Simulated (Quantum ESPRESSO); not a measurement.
# Structure of Ba₃Ta₂CoO₉

Ba₃Ta₂CoO₉ (space group P3̄m1, No. 164), with a = 5.700 Å and c = 7.014 Å. This is the relaxed structure, by PBEsol with D3(BJ) dispersion in Quantum ESPRESSO.

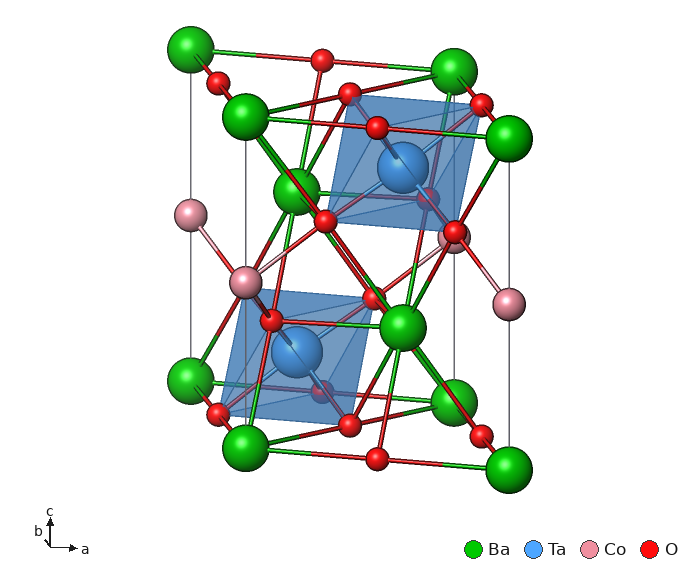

The Ta atoms sit inside the shaded polyhedra. Thin lines mark the conventional cell.

Around each Ba lie twelve O, at the corners of a cuboctahedron, 2.84–2.89 Å away. Each Ta has six O neighbours, three at 1.93 Å and three at 2.06 Å, at the corners of a distorted octahedron. Each Co has six O neighbours, 2.07 Å away, at the corners of an octahedron. The BaO₁₂ cuboctahedra share faces and corners with one another. The TaO₆ octahedra share corners with one another. Taken together, the bonds run through the whole crystal in three dimensions.

With 1 formula unit in a cell of 197.3 Å³ the density is 8.22 g/cm³.

Cost of the run (Quantum ESPRESSO's pw.x, cell relaxation, PBEsol+D3(BJ), spin-polarised, Ba3Ta2CoO9, 15 atoms, k-mesh 6×6×4, cutoff 612.3 eV): 30 min of wall time on 4 MPI ranks of Arm Neoverse V1, shared host.

[This study's Quantum ESPRESSO runs used version 7.5.]
